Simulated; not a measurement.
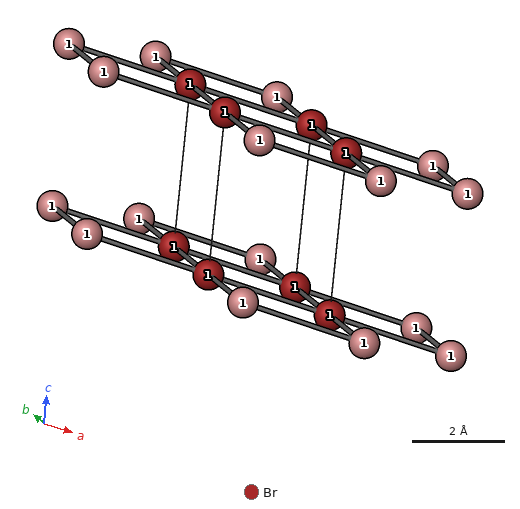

**Figure 1.** The input geometry (ball-and-stick view of the reduced cell, seen slightly off an axis; neighbours outside the cell are drawn fainter; atoms are numbered from 1 in the order of the input).

## Br: single-point calculation

- system: Br (1 atom in the cell)
- method: DFT PBE+D3(BJ), scalar-relativistic, plane waves, PAW, no spin polarisation

The structure derives from a Materials Project entry. Figures and captions count atoms from 1; the log counts them from 0 in places.

The program's output:
```
Engine: dft, x86_64-unknown-linux-gnu
Pseudopotentials: kind: paw
Pseudopotential: Br, paw, valence charge 7, recommended cutoff 420 eV (normal), Br.paw
Functional definition: PBE
  parameter kappa = 0.804
  parameter beta = 0.06672455060314922
  exchange = pbe_x(kappa = kappa, mu = beta*pi^2/3)
  correlation = pbe_c(beta = beta)
Crystal: 1 atoms, lattice volume = 31.688 Å³
Basis set: ecut = 420 eV, 593 PW (Γ), exchange–correlation on 60×60×60 points (8 copies of the dense FFT grid, shifted against one another)
Bands: 8, of which v1, the nominal top of the filled ones, is band 4 counted from 1 (3 counted from 0)
Symmetry: 4 space group operations
Space group: C2/m (ITA 12), of the structure as read, at distance tolerance 3.2e-5 Å
k-points: 2796 of 10648
Non-local potential: Br, projectors of the file, l = 0: 2, l = 1: 2, l = 2: 2
PAW form: soft (Blöchl's): semilocal exchange-correlation on the pseudo side does not see the compensation charge
PAW one-centre angular grid: Br, 110 points (default); XC on 64 Gauss nodes
Initial density: superposition of atomic densities (neutral atoms: chi_scale 0, normalization atom), corrected by the library's trained network
Initial wavefunctions: pseudopotential atomic-orbital guess
Functional: x = pbe(κ = 0.804, μ = 0.2195149727645171), c = pbe(β = 0.06672455060314922)
SCF iter   1: F=—  HF=-2783.206906 eV  |F-HF|=—  |Δ(HF+E_count)|=         —  Δρ=9.52e-4  dr2=1.88e-4  ethr=1.77e-3  ⟨swp⟩=7.5  Hψ=197019  notcnv=0
preconditioner: auto → none  [metal: Δε(μ)=0.005 eV  Ē_g=15.738 eV  σ=0.150 eV  W_gap=0.02  n_scr=2 (ndim 8)  ℏωp=17.5 eV  f_vac=0.000  D(μ)=0.58/eV (n_scr^D=2)  sad-step TF]
SCF iter   2: F=—  HF=-2783.206876 eV  |F-HF|=—  |Δ(HF+E_count)|=   2.98e-5  Δρ=7.67e-4  dr2=1.26e-4  ethr=2.69e-6  ⟨swp⟩=2.9  Hψ=58161  notcnv=0
SCF iter   3: F=—  HF=-2783.206880 eV  |F-HF|=—  |Δ(HF+E_count)|=   3.61e-6  Δρ=1.68e-4  dr2=1.04e-5  ethr=1.80e-6  ⟨swp⟩=2.5  Hψ=31781  notcnv=0
SCF iter   4: F=—  HF=-2783.206881 eV  |F-HF|=—  |Δ(HF+E_count)|=   1.67e-6  Δρ=1.27e-4  dr2=4.93e-6  ethr=1.49e-7  ⟨swp⟩=2.0  Hψ=28228  notcnv=0
iter 5 did not close the SCF: its close was put off for the readings that it lacked (scf_convergence_deferred on its scf_iter line)
SCF iter   5: F=-2783.206880 eV  HF=-2783.206880 eV  |F-HF|=7.31e-9  |Δ(HF+E_count)|=   1.84e-6  Δρ=4.71e-6  dr2=7.18e-9  ethr=7.04e-8  ⟨swp⟩=2.6  Hψ=31731  notcnv=0
SCF iter   6: F=-2783.206880 eV  HF=-2783.206880 eV  |F-HF|=6.22e-10  |Δ(HF+E_count)|=   1.06e-8  Δρ=2.09e-6  dr2=1.36e-9  ethr=1.03e-10  ⟨swp⟩=7.1  Hψ=135360  notcnv=0
SCF 1 converged in 6 iterations: F = -2783.206880 eV  dr2 = 1.36e-9
  greatest PAW one-centre occupation: 0.930 electrons in one spin orbital (limit 2), on the Br atom at site 0 (counted from 0), in its partial waves of l = 0
SCF converged after 6 iterations
Free energy (F): -2783.206880 eV
Harris-Foulkes:  -2783.206880 eV  (|F-HF|=6.22e-10)
Internal energy: -2783.200405 eV  (E = F + TS)
E sigma→0 (E₀):  -2783.203643 eV
Entropy (-TS):   -0.006474 eV (-6.474 meV/atom)
Fermi energy:    2.556673 eV
--- Per-component energies (eV) ---
  E_band       = -22.871640
  E_kinetic    = 130.515163
  E_local      = -214.767501  (includes V_loc(G=0)·N_el)
  E_nonlocal   = 70.086544
  E_hartree    = 52.033748
  E_xc         = -262.210698
  E_vxc        = -100.733317  (∫ρ·V_xc dr)
  E_paw        = -2247.049024  (= ΣΔE_a)
  E_vpaw       = -12.039837  (= ΣTr[D̂ρ^β])
  E_aug_tail   = 0.000000  (compensation charges beyond the density's cutoff)
  E_ewald      = -311.582518
  E_disp       = -0.226120  (pairwise vdW)
  E_smearing   = -0.006474  (= −TS)
  E_closure    = -0.000000  (closes the sum)
  Σ components = -2783.206880   (vs F -2783.206880, Δ=0.00e0)
--- Forces (eV/Å), atoms counted from 1 ---
  atom   1  Br     0.00000000     0.00000000     0.00000000
  max |Σ_I F_I| component: 7.70e-34 eV/Å
--- Stress (GPa, compression-positive) ---
       -4.051866       0.085046       0.059089
        0.085046      -4.051866       0.059089
        0.059089       0.059089      -0.374423
  P = ⅓ Tr σ = -2.8261 GPa (-28.261 kbar)
--- Band table (eV; the first three rows and the last of 2796) ---
  k-point 0: bands = ["-13.0988", "0.6026", "3.3228", "3.3685", "8.1861", "12.5791", "12.7305", "18.2227"]
  k-point 1: bands = ["-13.0566", "0.6333", "3.1273", "3.1994", "8.3048", "12.8597", "12.9822", "17.1383"]
  k-point 2: bands = ["-12.9316", "0.7228", "2.6232", "2.7502", "8.6148", "13.6418", "13.6846", "15.9968"]
  k-point 2795: bands = ["-12.9060", "-1.2748", "3.1841", "3.2328", "11.6924", "12.0704", "13.9023", "19.3696"]
```

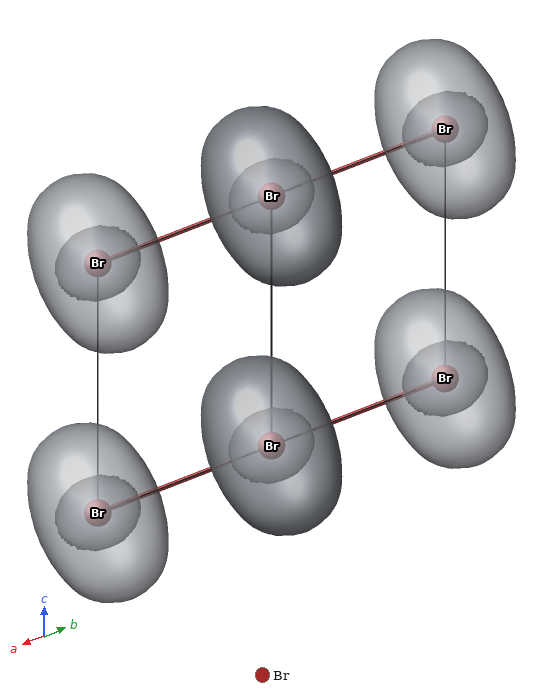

**Figure 2.** Isosurface of the electron localisation function at 0.75 (grey), seen along [110]. Core shells and regions of very low density are left out. Sticks mark near contacts. The outline is the cell set on symmetry axes. Along the contacts the grid gives the following. Br–Br (2.94 Å): the ELF peaks at about 0.85 between the atoms. The fields are those of the smooth PAW valence density.

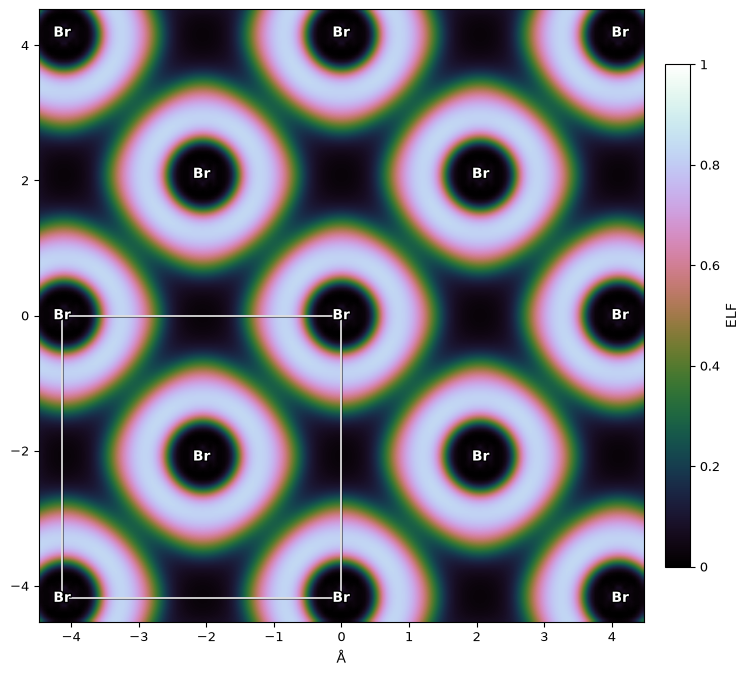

**Figure 3.** Electron localisation function on the (001) plane of the conventional cell. Atoms in the plane: Br. Br–Br (2.94 Å): the ELF peaks at about 0.85 between the atoms.

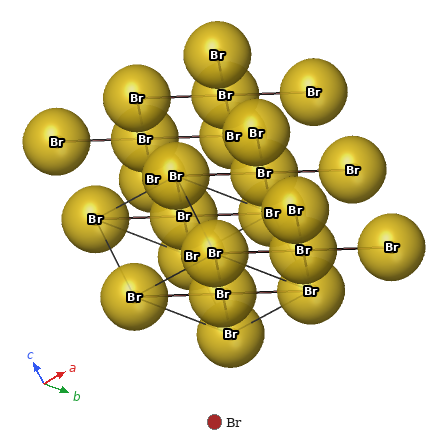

**Figure 4.** Isosurface of the valence pseudo-density at 0.4 e/Å³ (yellow), seen at an oblique angle. Sticks mark near contacts. The outline is the cell set on symmetry axes. At this value the density breaks into separate islands; it holds about 60 % of the electrons treated as valence. It is pinched off along the Br–Br (2.94 Å) contacts. On the grid the lowest density along these lines, outside the cores, is 0.23 e/Å³ (Br–Br, 2.94 Å).

This output came from the following input.

The input:
```yaml
crystal:
  lattice:
    - [-1.5020739579, 1.4548162147, 3.6715357979]
    - [1.4548162147, -1.5020739579, 3.6715357979]
    - [1.4831660108, 1.4831660108, -3.6904437451]
  atoms:
    - { symbol: Br, position: [0.0, 0.0, 0.0] }
basis:
  ecutwfc: 420
kpoints:
  mp_grid: { grid: [22, 22, 22] }
hamiltonian:
  xc: pbe
  dispersion: d3bj
scf:
  occupations: { method: gaussian, width: 0.15 }
output:
  forces: true
  stress: true
  eigenvalues: true
  write_density: true
  write_potential: true
  elf: true
  volumetric_format: npy
```

Command:
```bash
dft run input.yaml --threads 1 --pin off --max-ram 2048MiB --backend cpu --events-out ev --progress --plain --runs-dir out
```

Key numbers:

```tsv
quantity	value
outcome	converged
space group (tolerance 0.01 Å)	C2/m (12)
electrons treated	7
free energy	−2783.2069 eV
Fermi energy	2.557 eV
gap on the k-point mesh	none (metallic)
pressure	−2.83 GPa
largest force (length of the vector)	under 0.001 eV/Å
hardware	1 thread of Intel Xeon (Granite Rapids), 64 GiB of memory available, shared host
wall time	30 s
peak memory	1.1 GiB
```

Notes:

The cell holds an odd number of electrons but the run has no spin polarisation, so it comes out as a metal.
